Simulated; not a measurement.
Single-point calculation of Mg₃Co

- system: Mg₃Co (Fm-3m, 4 atoms in the cell)
- method: DFT, r2SCAN, plane waves, PAW, spin-polarised

The structure derives from a Materials Project entry. Figures and captions count atoms from 1; the log counts them from 0 in places.

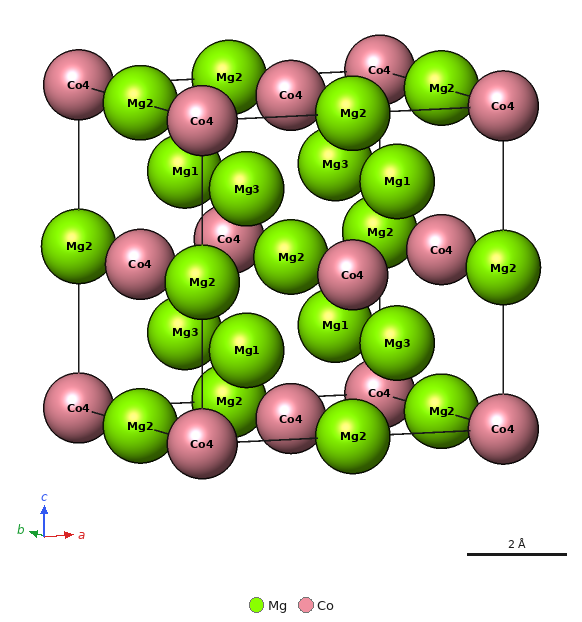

Fig. 1: The structure as given in the input (spheres-only view of the cell 4 times as large as that of the calculation, set on its symmetry axes, seen slightly off an axis; atoms are numbered from 1 in the order of the input).

Input file
```yaml
crystal:
  lattice:
    - [0.0, 3.3166767243, 3.3166767243]
    - [3.3166767243, 0.0, 3.3166767243]
    - [3.3166767243, 3.3166767243, 0.0]
  atoms:
    - { symbol: Mg, position: [0.25, 0.25, 0.25] }
    - { symbol: Mg, position: [0.5, 0.5, 0.5] }
    - { symbol: Mg, position: [0.75, 0.75, 0.75] }
    - { symbol: Co, position: [0.0, 0.0, 0.0], spin: 1.89 }
basis:
  ecutwfc: 500
kpoints:
  mp_grid: { grid: [12, 12, 12] }
hamiltonian:
  xc: r2scan
scf:
  occupations: { method: cold, width: 0.01 }
  algorithm: direct_min
output:
  forces: true
  eigenvalues: true
  stress: true
magnetization:
  spin_polarized: true
```

Launched with:
```bash
dft run input.yaml --threads 1 --pin off --max-ram 2560MiB --backend cpu --events-out ev --progress --plain --runs-dir out
```

Log
```
Engine: dft, x86_64-unknown-linux-gnu
Pseudopotentials: kind: paw
Pseudopotential: Mg, paw, valence charge 10, recommended cutoff 500 eV (meta_gga), Mg.paw
Pseudopotential: Co, paw, valence charge 17, recommended cutoff 500 eV (meta_gga), Co.paw
Functional definition: r2SCAN
  parameter k0 = 0.174
  parameter k1 = 0.065
  parameter a1 = 4.9479
  exchange = r2scan_x(k0 = k0, k1 = k1, a1 = a1)
  correlation = r2scan_c
Crystal: 4 atoms, lattice volume = 72.969 Å³
Basis set: ecut = 500 eV, 1837 PW (Γ), exchange–correlation on 144×144×144 points (64 copies of the dense FFT grid, shifted against one another)
Bands: 30, of which v1, the nominal top of the filled ones, is band 24 counted from 1 (23 counted from 0)
Symmetry: 48 space group operations
Space group: Fm-3m (ITA 225), of the structure as read, at distance tolerance 4.2e-5 Å
Magnetic group: BNS 225.116 (UNI 1618), of the structure as read, at distance tolerance 4.2e-5 Å
k-points: 72 of 1728
Non-local potential: Mg, projectors of the file, l = 0: 3, l = 1: 2, l = 2: 1
Non-local potential: Co, projectors of the file, l = 0: 3, l = 1: 2, l = 2: 3, l = 3: 1
PAW form: soft (Blöchl's): semilocal exchange-correlation on the pseudo side does not see the compensation charge
PAW frozen core: Mg, regenerated for the run's functional (the file was generated under x = pbe(κ = 0.804, μ = 0.2195149727645171), c = pbe(β = 0.06672455060314922))
PAW frozen core: Co, regenerated for the run's functional (the file was generated under x = pbe(κ = 0.804, μ = 0.2195149727645171), c = pbe(β = 0.06672455060314922))
PAW one-centre angular grid: Mg, 302 points (default); XC on 224 Gauss nodes
PAW one-centre angular grid: Co, 590 points (default); XC on 160 Gauss nodes
Initial density: superposition of atomic densities (chi_scale 0.1, normalization cell, long waves kept (reshape's long-wave potential 0.00 eV rms))
Starting moments: Σ|m| = 1.89 μB on 1 of 4 sites
Initial wavefunctions: pseudopotential atomic-orbital guess
Functional: x = r2scan, c = r2scan; τ floored in thin density (d = 2e-4 eV/Å³)
iter 1 solved again at ethr=2.27e-3 eV; its pass at ethr=1.00e-1 eV (dr2=1.07e0 eV) is discarded
SCF iter   1: F=—  HF=-10909.102273 eV  |F-HF|=—  |Δ(HF+E_count)|=         —  Δρ=3.43e-2 (↑1.77e-2 ↓3.43e-2)  dr2=1.26e0  dr2_τ=1.10e-2  dr2_m=6.29e-2  M=1.694 μB ∫|m|=2.161 μB  β_m=1.00  ethr=2.27e-3  ⟨swp⟩=4.8  Hψ=24040  notcnv=0
Mixer restart at iter 1: flushing history
preconditioner: auto → Kerker (q_TF=auto, 2.535 Å⁻¹)  [metal: Δε(μ)=0.002 eV  Ē_g=6.061 eV  σ=0.010 eV  W_gap=0.12  n_scr=14 (ndim 8)  ℏωp=16.8 eV  f_vac=0.000  D(μ)=8.57/eV (n_scr^D=112)]
spin=Collinear: Kerker preconditioning applied to the charge; magnetization (m = ρ↑ − ρ↓) channel mixes plain (no charge-response kernel on spin).
SCF iter   2: F=—  HF=-10908.838277 eV  |F-HF|=—  |Δ(HF+E_count)|=   2.64e-1  Δρ=1.17e-2 (↑1.17e-2 ↓1.15e-2)  dr2=1.91e-1  dr2_τ=4.50e-3  dr2_m=2.50e-3  M=1.615 μB ∫|m|=2.183 μB  β_m=1.00  ethr=2.27e-3  ⟨swp⟩=4.2  Hψ=11092  notcnv=0  defer=5  κ⁻¹=1.0e0(r=1)
SCF iter   3: F=—  HF=-10910.374720 eV  |F-HF|=—  |Δ(HF+E_count)|=         —  Δρ=3.30e-2 (↑7.47e-3 ↓3.30e-2)  dr2=2.76e-1  dr2_τ=7.97e-3  dr2_m=1.81e-1  M=1.798 μB ∫|m|=2.372 μB  β_m=1.00  ethr=4.07e-4  ⟨swp⟩=3.1  Hψ=9430  notcnv=0  defer=6
Mixer restart at iter 3: flushing history
SCF iter   4: F=—  HF=-10909.938157 eV  |F-HF|=—  |Δ(HF+E_count)|=   4.37e-1  Δρ=4.12e-2 (↑1.87e-2 ↓4.12e-2)  dr2=1.90e0  dr2_τ=6.43e-3  dr2_m=8.83e-2  M=1.605 μB ∫|m|=2.131 μB  ethr=1.06e-4  ⟨swp⟩=5.2  Hψ=15692  notcnv=0  defer=14
Mixer restart at iter 4: flushing history
SCF iter   5: F=—  HF=-10910.054200 eV  |F-HF|=—  |Δ(HF+E_count)|=   1.16e-1  Δρ=1.35e-2 (↑1.35e-2 ↓4.06e-3)  dr2=5.22e-2  dr2_τ=2.63e-3  dr2_m=3.08e-2  M=1.628 μB ∫|m|=2.202 μB  ethr=1.06e-4  ⟨swp⟩=5.5  Hψ=14370  notcnv=0  defer=6
Mixer restart at iter 5: flushing history
iter 6 solved again at ethr=4.61e-6 eV; its pass at ethr=1.06e-4 eV (dr2=2.17e-3 eV) is discarded
SCF iter   6: F=—  HF=-10910.022793 eV  |F-HF|=—  |Δ(HF+E_count)|=   3.14e-2  Δρ=2.10e-3 (↑2.10e-3 ↓3.45e-4)  dr2=2.71e-3  dr2_τ=8.90e-6  dr2_m=5.48e-4  M=1.614 μB ∫|m|=2.125 μB  ethr=4.61e-6  ⟨swp⟩=3.7  Hψ=20262  notcnv=0  defer=22
Mixer restart at iter 6: flushing history
eigensolver tolerance schedule calibrated: the retry pair's looser diagonalisation under-reported the residual by θ = 0.20 (0.15/decade); ethr = c·dr2/N_el runs at the constant in force after the calibration composes with the one it found (an armed cap, an earlier calibration), c = 4.6e-2
SCF iter   7: F=—  HF=-10910.022570 eV  |F-HF|=—  |Δ(HF+E_count)|=   2.24e-4  Δρ=7.18e-4 (↑5.84e-4 ↓7.18e-4)  dr2=6.03e-4  dr2_τ=4.09e-6  dr2_m=4.35e-6  M=1.610 μB ∫|m|=2.117 μB  ethr=2.66e-6  ⟨swp⟩=4.0  Hψ=11009  notcnv=0  defer=4
Mixer restart at iter 7: flushing history
SCF iter   8: F=—  HF=-10910.022480 eV  |F-HF|=—  |Δ(HF+E_count)|=   8.93e-5  Δρ=1.39e-4 (↑1.39e-4 ↓3.73e-5)  dr2=9.50e-6  dr2_τ=8.90e-8  dr2_m=3.82e-6  M=1.612 μB ∫|m|=2.119 μB  ethr=5.91e-7  ⟨swp⟩=3.1  Hψ=9706  notcnv=0  defer=4
Mixer restart at iter 8: flushing history
SCF iter   9: F=—  HF=-10910.022482 eV  |F-HF|=—  |Δ(HF+E_count)|=   1.87e-6  Δρ=1.03e-4 (↑8.41e-5 ↓1.03e-4)  dr2=1.14e-5  dr2_τ=7.98e-8  dr2_m=1.04e-7  M=1.612 μB ∫|m|=2.119 μB  ethr=9.30e-9  ⟨swp⟩=4.6  Hψ=12326  notcnv=0  defer=2
SCF iter  10: F=—  HF=-10910.022480 eV  |F-HF|=—  |Δ(HF+E_count)|=   2.66e-6  Δρ=1.85e-5 (↑1.85e-5 ↓1.08e-5)  dr2=3.23e-7  dr2_τ=1.59e-9  dr2_m=1.16e-7  M=1.612 μB ∫|m|=2.120 μB  ethr=9.30e-9  ⟨swp⟩=3.4  Hψ=8623  notcnv=0  defer=1
SCF iter  11: F=—  HF=-10910.022480 eV  |F-HF|=—  |Δ(HF+E_count)|=   2.23e-7  Δρ=3.02e-6 (↑3.02e-6 ↓1.17e-6)  dr2=1.92e-9  dr2_τ=3.80e-11  dr2_m=2.41e-9  M=1.612 μB ∫|m|=2.120 μB  ethr=3.16e-10  ⟨swp⟩=3.7  Hψ=9502  notcnv=0  defer=1
Mixer restart at iter 11: flushing history
SCF iter  12: F=—  HF=-10910.022446 eV  |F-HF|=—  |Δ(HF+E_count)|=         —  Δρ=1.38e-5 (↑9.12e-6 ↓1.38e-5)  dr2=2.66e-8  dr2_τ=2.22e-9  dr2_m=8.51e-8  M=1.612 μB ∫|m|=2.120 μB  β_m=1.20  ethr=2.10e-12 (applied; sched 1.88e-12)  ⟨swp⟩=4.2  Hψ=13864  notcnv=0  defer=1
Mixer restart at iter 12: flushing history
iteration 12: the input's own smearing fills from here on; a Gaussian of 0.01 eV has filled iterations ahead of it
SCF iter  13: F=-10910.022446 eV  HF=-10910.022446 eV  |F-HF|=3.60e-8  |Δ(HF+E_count)|=   3.86e-8  S|Δr|=    0.00e0  Δρ=3.64e-6 (↑3.36e-6 ↓3.64e-6)  dr2=8.14e-9  dr2_τ=8.86e-11  dr2_m=5.66e-9  M=1.612 μB ∫|m|=2.120 μB  ethr=1.95e-12 (applied; sched 1.88e-12)  ⟨swp⟩=4.7  Hψ=13153  notcnv=0  defer=2
SCF 1 converged in 13 iterations: F = -10910.022446 eV  dr2 = 8.14e-9
  Residual-converged pass: ⟨swp⟩=1.1  Hψ=4334  notcnv=0  max |occ|·‖R‖ = 6.4e-6 eV (tolerance 6.7e-6 eV)  dr2=8.14e-9  dr2_τ=8.86e-11  dr2_m=5.66e-9  dr2_onsite=2.75e-8  max |Δocc| = 3.7e-13
  greatest PAW one-centre occupation: 1.005 electrons in one spin orbital (limit 2), on the Co atom at site 3 (counted from 0), in its partial waves of l = 1
```

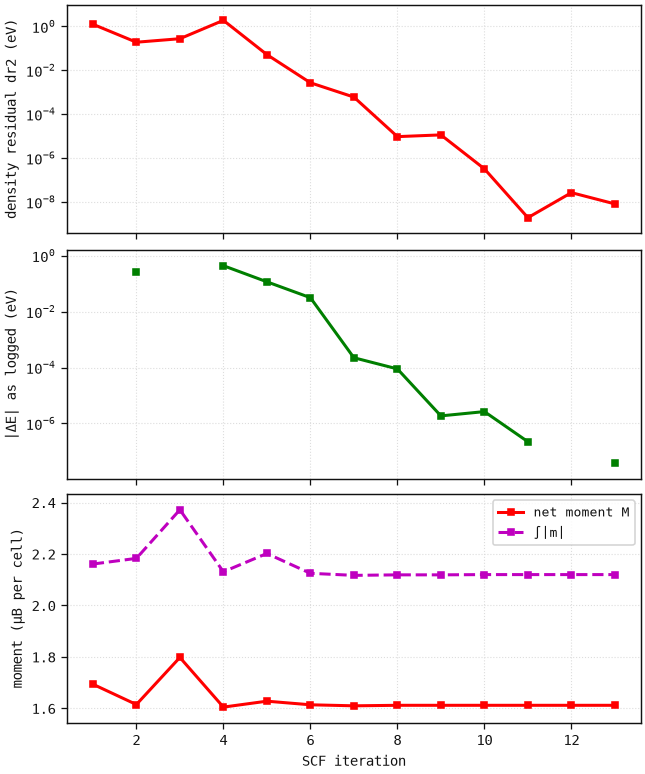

Fig. 2: Convergence of the self-consistent field: density residual dr2, size of the energy change and magnetic moment against the SCF iteration. The residual falls unevenly and jumps up by a factor of two or more 2 times on the way down. The net moment goes from 1.7 to 1.6 μB per cell.

```
the search or the solves at the SCF's close seem to have found levels that the self-consistency loop had missed (the run counts 2). By its estimate they hold under 1e-12 electrons; where the run keeps them, the occupations were computed again with them
this state was not tested for a lower state beside it, because cold or Methfessel-Paxton smearing, or corrected tetrahedra, fill the levels in a way that the test cannot read (fill_not_monotonic; see scf.lower_state_search)
SCF converged after 13 iterations
Magnetization: 1.6125 μB (24.3062 up, 22.6938 down)
Absolute magnetization: 2.1199 μB (∫|ρ↑−ρ↓|, with the PAW one-centre terms)
Spin contamination: 0.2032 ħ² per cell (⟨S²⟩ above its minimum at these occupations)
Per-site moments (μB) at R_I (Å): [(-0.033225998910418185, 1.1848345984960473), (-0.060042523973120224, 1.184834598496047), (-0.03322599891041833, 1.184834598496047), (1.8217425027839254, 1.184834598496047)]
Free energy (F): -10910.022446 eV
Harris-Foulkes:  -10910.022446 eV  (|F-HF|=3.60e-8)
Internal energy: -10910.022434 eV  (E = F + TS)
E sigma→0 (E₀):  -10910.022442 eV
Entropy (-TS):   -0.000012 eV (-0.003 meV/atom)
Fermi energy:    8.074605 eV
--- Per-component energies (eV) ---
  E_band       = -1473.224633
  E_kinetic    = 674.832301
  E_local      = -8412.242018  (includes V_loc(G=0)·N_el)
  E_nonlocal   = 751.202541
  E_hartree    = 3238.098338
  E_xc         = -235.511068
  E_vxc        = -343.404132  (∫ρ·V_xc dr)
  E_paw        = -2416.170726  (= ΣΔE_a)
  E_vpaw       = -642.280951  (= ΣTr[D̂ρ^β])
  E_aug_tail   = 0.000030  (compensation charges beyond the density's cutoff)
  E_vtau       = 22.470714  (kinetic-family band-sum trace: ∫τ·v_τ [+ j·A + Jᵃ·Aᵃ] dr)
  E_ewald      = -4509.858000
  E_core_change = -0.373831  (= ΣΔE_core)
  E_smearing   = -0.000012  (= −TS)
  E_closure    = -0.000000  (closes the sum)
  Σ components = -10910.022446   (vs F -10910.022446, Δ=0.00e0)
--- Forces (eV/Å), atoms counted from 1 ---
  atom   1  Mg     0.00000000     0.00000000     0.00000000
  atom   2  Mg     0.00000000    -0.00000000    -0.00000000
  atom   3  Mg    -0.00000000    -0.00000000     0.00000000
  atom   4  Co     0.00000000    -0.00000000    -0.00000000
  max |Σ_I F_I| component: 2.31e-18 eV/Å
--- Stress (GPa, compression-positive) ---
        0.012086       0.000000       0.000000
        0.000000       0.012086      -0.000000
        0.000000       0.000000       0.012086
  P = ⅓ Tr σ = 0.0121 GPa (0.121 kbar)
--- Band table (eV; the first three rows and the last of 144) ---
  k-point 0 ↑: bands = ["-91.6668", "-70.6235", "-70.2770", "-70.2754", "-53.5020", "-53.5020", "-53.5020", "-35.7224", "-35.7224", "-35.7224", "-35.3808", "-35.3808", "-35.3808", "-35.3696", "-35.3696", "-35.3696", "0.1959", "4.8150", "4.8150", "5.5063", "5.5063", "5.5063", "9.9975", "9.9975", "9.9975", "11.3281", "11.3281", "11.3281", "13.1903", "13.7464"]
  k-point 1 ↑: bands = ["-91.6668", "-70.6235", "-70.2770", "-70.2754", "-53.5020", "-53.5020", "-53.5020", "-35.7224", "-35.7224", "-35.7224", "-35.3806", "-35.3806", "-35.3805", "-35.3700", "-35.3698", "-35.3698", "0.2728", "4.8102", "4.8102", "5.4814", "5.5165", "5.5165", "9.1835", "9.8681", "9.8681", "11.5835", "11.5835", "11.6250", "12.9021", "12.9021"]
  k-point 2 ↑: bands = ["-91.6668", "-70.6235", "-70.2769", "-70.2755", "-53.5021", "-53.5021", "-53.5021", "-35.7225", "-35.7225", "-35.7224", "-35.3800", "-35.3800", "-35.3797", "-35.3709", "-35.3703", "-35.3703", "0.5024", "4.7956", "4.7956", "5.3930", "5.5476", "5.5476", "7.9360", "9.6379", "9.6379", "11.6547", "11.9976", "11.9976", "12.2112", "12.2112"]
  k-point 71 ↓: bands = ["-88.7791", "-70.6371", "-70.2828", "-70.2828", "-50.7148", "-50.7148", "-50.7148", "-35.7429", "-35.7418", "-35.7418", "-35.3920", "-35.3896", "-35.3839", "-35.3839", "-35.3784", "-35.3784", "4.3662", "4.5186", "4.5186", "4.5769", "6.8978", "6.9278", "6.9278", "8.7460", "9.3223", "12.1715", "12.3014", "12.3259", "12.3259", "17.1514"]
```

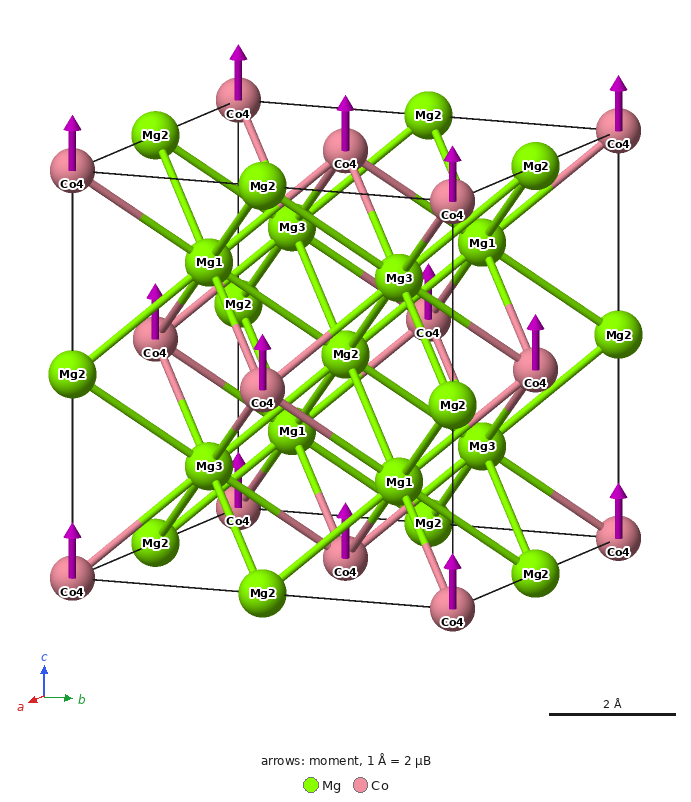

Fig. 3: Magnetic moments of the sites as pink arrows (ball-and-stick view of the cell 4 times as large as that of the calculation, set on its symmetry axes, seen slightly off an axis; atoms are numbered from 1 in the order of the input); small moments hardly show. The run is collinear, so the axis drawn is arbitrary. Site moments: Co4 (1.82 μB); Mg2 (−0.06 μB). They are counted near the atoms and needn't add up to the moment of the cell.

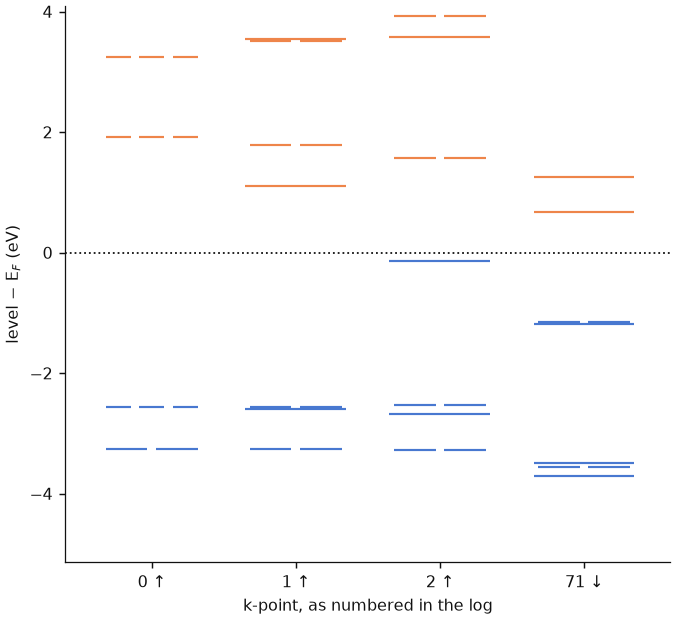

Fig. 4: Kohn–Sham levels near the Fermi level (dotted) at the few k-points that the log prints; levels within 0.02 eV of each other stand side by side. The system is metallic on the full mesh.

Results in brief

- outcome: converged
- space group (tolerance 0.01 Å): Fm-3m (225)
- electrons treated: 47
- free energy: −10910.0224 eV
- Fermi energy: 8.075 eV
- gap on the k-point mesh: none (metallic)
- net moment of the cell: 1.61 μB
- integrated absolute moment: 2.12 μB
- pressure: 0.01 GPa
- largest force (length of the vector): under 0.001 eV/Å
- hardware: 1 thread of Intel Xeon (Sapphire Rapids), 192 GiB of memory available, shared host
- wall time: 2.3 min
- peak memory: 1.2 GiB

Settings chosen away from the usual ones: scf.occupations.method set to cold (from gaussian); scf.occupations.width set to 0.01 (from 0.1); scf.algorithm set to direct_min. Warnings of the run: the state was not tested for a lower one.
